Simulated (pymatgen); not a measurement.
# Li₃VS₄: X-ray and neutron lines compared

Li₃VS₄ (space group P4̄3m, No. 215), with a = 5.933 Å (computed by DFT). The two patterns below are simulations from the same structure, for Cu Kα radiation (1.5418 Å) and neutrons of 2.0775 Å (without magnetic scattering). The axis d doesn’t depend on the wavelength, so lines of the same planes stand at the same place.

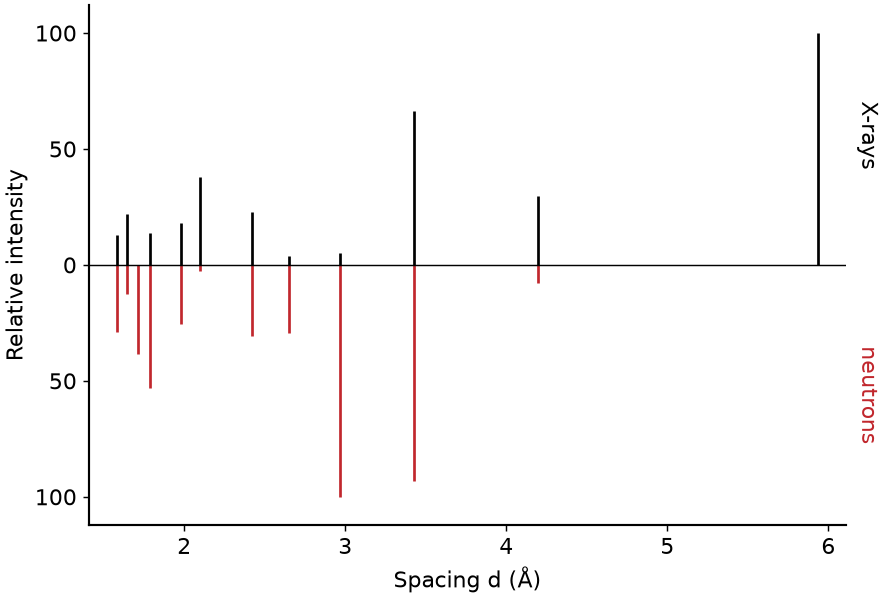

In the range that both cover, (100) (d = 5.933 Å) is the strongest line with X-rays and (200) (d = 2.966 Å) with neutrons. (200) goes from 5 % with X-rays to 100 % with neutrons. (220) goes from 38 % with X-rays to 3 % with neutrons. X-rays scatter from electrons, so V with 23 of them outweighs Li with 3, and the atoms' scattering falls off towards small d. Neutrons scatter from nuclei, without such a fall-off, and with scattering lengths that have nothing to do with the number of electrons: −0.4 fm for V, 2.8 fm for S and −1.9 fm for Li. The negative sign of V and Li means a phase opposite to that of the other nuclei. Both patterns are scaled to their strongest line in the range shown; lines under about 1 % are missing. The structure is taken as given: this run doesn't tell whether it is the form that the compound takes at room conditions.

Measured cost of the runs behind these results (pymatgen, Li3VS4), all on 1 thread of AMD EPYC 9R45 (Zen 5), shared host:

| run | wall time |
| --- | --- |
| X-ray powder pattern | 1.7 s |
| neutron powder pattern | 1.7 s |
